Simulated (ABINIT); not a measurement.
# HfO₂: electron bands

HfO₂ (space group P4₂/nmc, No. 137); a = 3.558 Å and c = 5.172 Å. These bands were calculated in ABINIT with the PBE functional (a plane-wave cutoff of 980 eV). Dots are the computed points. Zero is the top of the valence band.

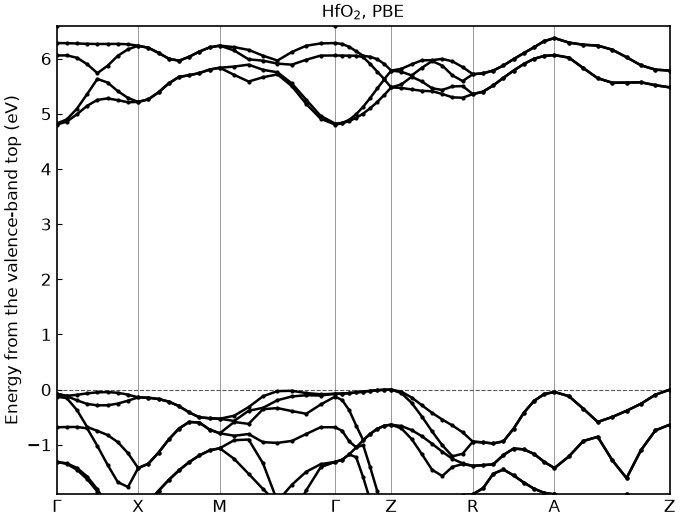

Along this path the valence-band top lies at Z and the conduction-band bottom at Γ. That makes an indirect gap of 4.80 eV. Vertical transitions start at 4.88 eV, at Γ. Gaps from PBE tend to fall short of measured ones, often by a third or more. Spin–orbit coupling is left out; with Hf in the crystal it would split and shift some of these bands, gaps included. Pure HfO₂ takes this form only at high temperature.

Wall times in the study that this comes from, which may hold more runs than are used here (ABINIT, PBE, HfO2, 6 atoms, cutoff 36 Ha), all on 4 MPI ranks of Arm Neoverse V2, shared host:

| run | k-mesh | wall time |
| --- | --- | --- |
| SCF | 6×6×4 | 41 s |
| bands | – | 43 s |

Each time is that of one step. Some steps read the files of earlier runs, which need not all be listed here.
